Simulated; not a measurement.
# Phonon branches of AlP

AlP (space group F4̄3m, No. 216); a = 5.427 Å. The phonons were computed with LDA by density-functional perturbation theory on 4 × 4 × 4 wavevectors (a plane-wave cutoff of 490 eV and 8 × 8 × 8 k-points).

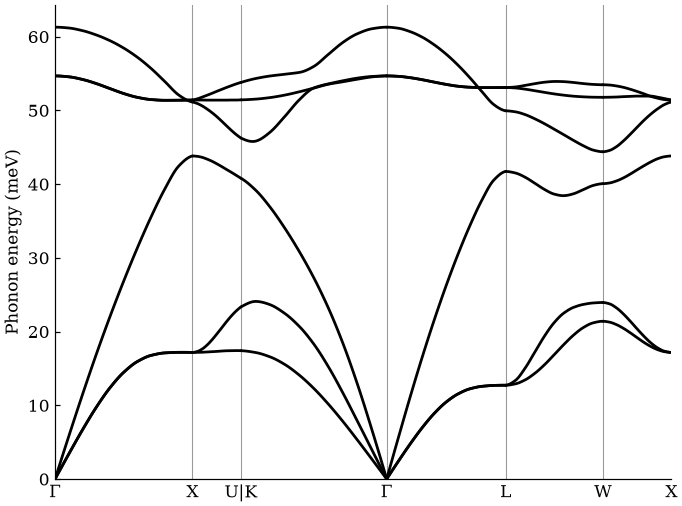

With two atoms in the primitive cell there are six branches, three of them acoustic. The top of the dispersion is 61.3 meV, reached at Γ. The slopes of the acoustic branches next to Γ give speeds of sound towards X of 4.5 km/s for the two transverse waves and 7.6 km/s for the longitudinal one. The zero-point energy comes to 56 meV per atom. Close to Γ the long-range electric field of the longitudinal optical vibrations matters: towards X the highest mode starts at 61.3 meV, while without that field no zone-centre mode would lie above 54.7 meV.

```
point                   frequencies (meV)
    Γ           0.0 (3×), 54.7 (2×), 61.3
    X    17.2 (2×), 43.8, 51.1, 51.4 (2×)
 U, K  17.4, 23.3, 40.8, 46.2, 51.4, 53.8
    L    12.7 (2×), 41.7, 49.9, 53.1 (2×)
    W  21.4, 23.9, 40.1, 44.4, 51.8, 53.5
```

Cost of the run (DFPT phonons, LDA, AlP, 2 atoms, k-mesh 8×8×8, cutoff 489.8 eV, q-mesh 4×4×4): 2 min of wall time on 2 threads of Arm Neoverse N1, shared host.
